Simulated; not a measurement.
# GaH3 (triplet): correlated methods under varied settings at distance Ga1–H3 = 4.367 Å

What do other methods and options give for GaH3 (triplet) at this geometry, and how long do they take?

Program: an electronic-structure code, Gaussian basis. Level of theory: the settings change from run to run. These are calculated values, not measurements.

21 further runs of the same task are left out: 16 that didn't finish, 5 set aside as unsound or not needed.

### Step 1. What is computed

The geometry derives from a PBE0/def2-TZVP stationary point (not a proven minimum). One bond is set to the value named and the two fragments are kept rigid. No spin-orbit coupling is included. The filled d shell of Ga may be among the frozen orbitals whatever the setting's name suggests; the logs give the count.

4 atoms, charge 0, spin multiplicity 3.

Atoms are counted from 1 here; the program's logs count them from 0.

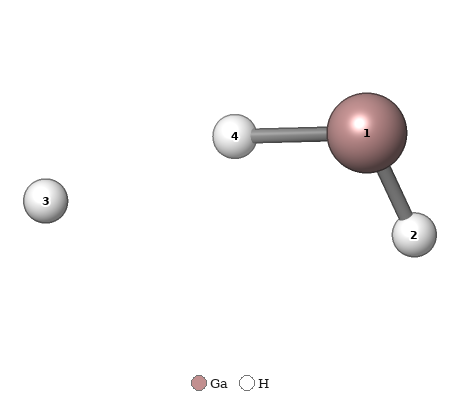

The structure; gallium pink, hydrogen white; atoms are numbered from 1 in the order of the file.

### Step 2. HF/aug-cc-pVDZ

in.yaml reads:

```yaml
crystal:
  periodic: [false, false, false]
  atoms:
    - {symbol: Ga, position_ang: [-0.006927, 0.031962, -0.078106]}
    - {symbol: H, position_ang: [-0.006927, -1.473363, -0.573884]}
    - {symbol: H, position_ang: [0.898451, -0.521612, 4.157993]}
    - {symbol: H, position_ang: [-0.412345, -0.215922, 1.818770]}
basis:
  gaussian: {orbitals: aug-cc-pVDZ}
magnetization: {spin_polarized: false, initial_magnetization: 2}
hamiltonian: {xc: hf}
output: {orbitals: {seedname: orbitals}}
```

Started as:

```bash
$ dft run in.yaml --threads 1 --pin off --events-out ev --progress --plain --max-ram 2393MiB
```

Output:

```text
Functional definition: HF
  name "HF"
  cite "Fock, Z. Phys. 61, 126 (1930) doi:10.1007/BF01340294"
  parent pbe
  exchange = exact_x
  correlation = 0
659 factors; integrals over basis functions are off by at most 6.0e-4 eV
mean field evaluation 1: about -52375.0749 eV, gradient 8.5e0 eV
mean field evaluation 2: about -52375.0757 eV, gradient 8.5e0 eV
mean field evaluation 4: about -52376.3790 eV, gradient 1.4e0 eV
mean field evaluation 8: about -52376.4236 eV, gradient 1.4e-3 eV
mean field -52376.42355095 eV, -1924.7980634826 hartree, gradient 2.7e-5 eV, S^2 2.000000; 0 other end points of the search recorded, 0 dependent functions left out
reference -52376.42355095 eV, -1924.7980634826 hartree; 18, 16 occupied and 45, 47 virtual orbitals, 659 factors
Total energy: -52376.42355095 eV, -1924.7980634826 hartree
```

Wall time 1.2 s (1 thread of Arm Neoverse V1, shared host).

### Step 3. BCCD on UHF/6-31G*

Edit in.yaml of step 2 so:

```diff
@@ -8,5 +8,6 @@
 basis:
-  gaussian: {orbitals: aug-cc-pVDZ}
-magnetization: {spin_polarized: false, initial_magnetization: 2}
-hamiltonian: {xc: hf}
-output: {orbitals: {seedname: orbitals}}
+  gaussian: {orbitals: "6-31G*"}
+magnetization: {spin_polarized: true, initial_magnetization: 2}
+hamiltonian: {pseudopotentials: {relativity: none}}
+correlation: {method: bccd, electrons: valence}
+scf: {omitted_lower_state_checks: [cluster_reference]}
```

Launched as before.

Output, cut to the lines that bear on the results:

```text
Functional definition: HF
  name "HF"
  cite "Fock, Z. Phys. 61, 126 (1930) doi:10.1007/BF01340294"
  parent pbe
[...]
409 factors; integrals over basis functions are off by at most 4.1e-4 eV
[...]
mean field -52369.61766203 eV, -1924.5479516778 hartree, gradient 6.3e-6 eV, S^2 2.024243; 3 other end points of the search recorded, 0 dependent functions left out
9 core orbitals not correlated: weight in the atoms' cores, before any rotation towards them, 1.000 or more for the frozen orbitals, at most 0.000 for the correlated occupied ones
reference -52369.61766203 eV, -1924.5479516778 hartree; 9, 7 occupied and 23, 25 virtual orbitals, 409 factors
second order -6.29364970 eV of doubles, -0.00000000 eV of singles
cycle   1  -5.85863819 eV  change    4.4e-1 eV  update   8.4e-2
[...]
cycle  13  -6.28997686 eV  change    1.1e-6 eV  update   1.1e-5
Total energy: -52375.90763889 eV, -1924.7791040639 hartree
Checks for a lower state left out: cluster_reference
```

Wall time 1.6 s (1 thread of Arm Neoverse V1, shared host).

From the report: ⟨S²⟩ of the determinant 2.024 (pure triplet: 2.00); correlation -6.2900 eV; largest double amplitude 0.04.

### Step 4. BCCD(T) on UHF/cc-pVDZ

in.yaml reads:

```yaml
crystal:
  periodic: [false, false, false]
  atoms:
    - {symbol: Ga, position_ang: [-0.006927, 0.031962, -0.078106]}
    - {symbol: H, position_ang: [-0.006927, -1.473363, -0.573884]}
    - {symbol: H, position_ang: [0.898451, -0.521612, 4.157993]}
    - {symbol: H, position_ang: [-0.412345, -0.215922, 1.818770]}
basis:
  gaussian: {orbitals: cc-pVDZ}
magnetization: {spin_polarized: true, initial_magnetization: 2}
correlation: {method: bccd_t, electrons: valence}
accuracy: high
scf: {lower_state_search: off}
```

The command is unchanged.

Output, cut to the lines that bear on the results:

```text
Functional definition: HF
  name "HF"
  cite "Fock, Z. Phys. 61, 126 (1930) doi:10.1007/BF01340294"
  parent pbe
[...]
837 factors; integrals over basis functions are off by at most 4.5e-9 eV
[...]
mean field -52376.47130906 eV, -1924.7998185608 hartree, gradient 8.9e-8 eV, S^2 2.025089; 0 other end points of the search recorded, 0 dependent functions left out
9 core orbitals not correlated: weight in the atoms' cores, before any rotation towards them, 1.000 or more for the frozen orbitals, at most 0.000 for the correlated occupied ones
reference -52376.47130906 eV, -1924.7998185608 hartree; 9, 7 occupied and 24, 26 virtual orbitals, 837 factors
second order -1.99251136 eV of doubles, -0.00000000 eV of singles
cycle   1  -2.36896460 eV  change   -3.8e-1 eV  update   6.2e-2
[...]
cycle  27  -2.59676999 eV  change  -7.0e-10 eV  update   1.2e-9
perturbative correction -0.08398106 eV, -0.0030862471 hartree
Total energy: -52379.15206012 eV, -1924.8983343449 hartree
Checks for a lower state left out: stability, starts, cluster_reference, orbital_swaps, neighbouring_geometries, increment
```

It took 4.3 s on 1 thread of Arm Neoverse V1, shared host.

From the report: ⟨S²⟩ of the determinant 2.025 (pure triplet: 2.00); correlation -2.6808 eV; largest double amplitude 0.05.

### Step 5. NEVPT4(SD)(4,7)/cc-pVDZ

Edit in.yaml of step 4 so:

```diff
@@ -9,5 +9,4 @@
   gaussian: {orbitals: cc-pVDZ}
-magnetization: {spin_polarized: true, initial_magnetization: 2}
-correlation: {method: bccd_t, electrons: valence}
-accuracy: high
-scf: {lower_state_search: off}
+magnetization: {spin_polarized: false, initial_magnetization: 2}
+correlation: {method: fic_nevpt4_sd, electrons: outside_noble_gas, active_space: {window: {electrons: 4, orbitals: 7}}}
+scf: {lower_state_search: full}
```

Launched as before.

Output, cut to the lines that bear on the results:

```text
Functional definition: HF
  name "HF"
  cite "Fock, Z. Phys. 61, 126 (1930) doi:10.1007/BF01340294"
  parent pbe
[...]
451 factors; integrals over basis functions are off by at most 1.0e-3 eV
[...]
mean field -52376.39614652 eV, -1924.7970563881 hartree, gradient 3.3e-6 eV, S^2 2.000000; 5 other end points of the search recorded, 0 dependent functions left out
reference -52376.39614652 eV, -1924.7970563881 hartree; 18, 16 occupied and 24, 26 virtual orbitals, 451 factors
state -52377.25769746 eV, -1924.8287178013 hartree
state -52377.25769746 eV, -1924.8287178013 hartree; corrected -52378.55287277 eV, -1924.8763146159 hartree
state -52377.25225155 eV, -1924.8285176679 hartree
state -52377.25225155 eV, -1924.8285176679 hartree; corrected -52378.57456470 eV, -1924.8771117796 hartree
state -52377.25225155 eV, -1924.8285176679 hartree; corrected -52378.57456470 eV, -1924.8771117796 hartree
WARN: the results are in doubt because another end's mean lies 0.005 eV lower, and its corrected mean 0.022 eV higher
Total energy: -52378.57456470 eV, -1924.8771117796 hartree
In doubt: another end's mean lies 0.005 eV lower, and its corrected mean 0.022 eV higher
```

It took 4.6 s on 1 thread of Arm Neoverse V1, shared host.

From the report: 441 determinants; active occupations 1.93, 1.00, 1.00, 0.05, 0.01, 0.01, 0.00. The program marks this result as in doubt; its last lines say why.

### Step 6. CCSD on UHF/aug-cc-pVDZ

in.yaml reads:

```yaml
crystal:
  periodic: [false, false, false]
  atoms:
    - {symbol: Ga, position_ang: [-0.006927, 0.031962, -0.078106]}
    - {symbol: H, position_ang: [-0.006927, -1.473363, -0.573884]}
    - {symbol: H, position_ang: [0.898451, -0.521612, 4.157993]}
    - {symbol: H, position_ang: [-0.412345, -0.215922, 1.818770]}
basis:
  gaussian: {orbitals: aug-cc-pVDZ}
magnetization: {spin_polarized: true, initial_magnetization: 2}
correlation: {method: ccsd, electrons: outside_noble_gas}
```

Launched as before.

Output, cut to the lines that bear on the results:

```text
Functional definition: HF
  name "HF"
  cite "Fock, Z. Phys. 61, 126 (1930) doi:10.1007/BF01340294"
  parent pbe
[...]
659 factors; integrals over basis functions are off by at most 6.0e-4 eV
[...]
mean field -52376.50109979 eV, -1924.8009133496 hartree, gradient 1.8e-6 eV, S^2 2.026477; 4 other end points of the search recorded, 0 dependent functions left out
determinant -52376.50109979 eV, -1924.8009133496 hartree, with singles and doubles -52378.74970109 eV, -1924.8835479233 hartree
determinant -52373.84044045 eV, -1924.7031359225 hartree, with singles and doubles -52376.20207389 eV, -1924.7899243506 hartree
determinant -52373.83396679 eV, -1924.7028980197 hartree, with singles and doubles -52376.45187103 eV, -1924.7991042262 hartree
14 core orbitals not correlated: weight in the atoms' cores, before any rotation towards them, 0.999 or more for the frozen orbitals, at most 0.000 for the correlated occupied ones
reference -52376.50109979 eV, -1924.8009133496 hartree; 4, 2 occupied and 45, 47 virtual orbitals, 659 factors
second order -1.62372588 eV of doubles, -0.00000000 eV of singles
cycle   1  -2.22972880 eV  change   -8.6e-2 eV  update   1.7e-2
[...]
cycle  11  -2.24009125 eV  change   -1.9e-6 eV  update   5.6e-6
Total energy: -52378.74119103 eV, -1924.8832351845 hartree
```

It took 3.9 s on 1 thread of Arm Neoverse V1, shared host.

From the report: ⟨S²⟩ of the determinant 2.026 (pure triplet: 2.00); correlation -2.2401 eV; T1 0.021; largest double amplitude 0.03.

### Step 7. CCSDT on UHF/cc-pVDZ

Edit in.yaml of step 6 so:

```diff
@@ -8,4 +8,6 @@
 basis:
-  gaussian: {orbitals: aug-cc-pVDZ}
+  gaussian: {orbitals: cc-pVDZ}
 magnetization: {spin_polarized: true, initial_magnetization: 2}
-correlation: {method: ccsd, electrons: outside_noble_gas}
+correlation: {method: ccsdt, electrons: valence}
+accuracy: high
+scf: {lower_state_search: off}
```

The command is unchanged.

Output, cut to the lines that bear on the results:

```text
Functional definition: HF
  name "HF"
  cite "Fock, Z. Phys. 61, 126 (1930) doi:10.1007/BF01340294"
  parent pbe
[...]
837 factors; integrals over basis functions are off by at most 4.5e-9 eV
[...]
mean field -52376.47130906 eV, -1924.7998185608 hartree, gradient 8.9e-8 eV, S^2 2.025089; 0 other end points of the search recorded, 0 dependent functions left out
9 core orbitals not correlated: weight in the atoms' cores, before any rotation towards them, 1.000 or more for the frozen orbitals, at most 0.000 for the correlated occupied ones
reference -52376.47130906 eV, -1924.7998185608 hartree; 9, 7 occupied and 24, 26 virtual orbitals, 837 factors
second order -1.99251136 eV of doubles, -0.00000000 eV of singles
cycle   1  -2.35859605 eV  change   -3.7e-1 eV  update   6.6e-2
[...]
cycle  35  -2.69506663 eV  change    1.3e-9 eV  update   1.7e-9
Total energy: -52379.16637570 eV, -1924.8988604327 hartree
Checks for a lower state left out: stability, starts, cluster_reference, orbital_swaps, neighbouring_geometries, increment
```

It took 67 s on 1 thread of Arm Neoverse V1, shared host; peak memory 0.45 GiB.

From the report: ⟨S²⟩ of the determinant 2.025 (pure triplet: 2.00); correlation -2.6951 eV; T1 0.015; largest double amplitude 0.05.

### Step 8. The runs in one table

Where basis and cores are those of an earlier FCI/cc-pVDZ run (-52378.6412 eV), and the state is the same kind, the miss against it is given. † marks a result that the program doubts.

```
                    level         correlated  functions  energy (eV)  from FCI (meV)   time
           HF/aug-cc-pVDZ                            63  -52376.4236                  1.2 s
       BCCD on UHF/6-31G*            valence         41  -52375.9076                  1.6 s
   BCCD(T) on UHF/cc-pVDZ            valence         42  -52379.1521                  4.3 s
NEVPT4(SD)(4,7)/cc-pVDZ †  outside noble gas         42  -52378.5746            66.7  4.6 s
  CCSD on UHF/aug-cc-pVDZ  outside noble gas         63  -52378.7412                  3.9 s
     CCSDT on UHF/cc-pVDZ            valence         42  -52379.1664                   67 s
```

### Step 9. Outcome

```
quantity                       value
    runs                           6
quickest       HF/aug-cc-pVDZ, 1.2 s
 slowest  CCSDT on UHF/cc-pVDZ, 67 s
```

In words: Total energies in different bases, with other cores or another treatment of relativity can't be set against each other. CCSDT on UHF/cc-pVDZ took 57 times as long as HF/aug-cc-pVDZ; the jobs differ in more than the method.
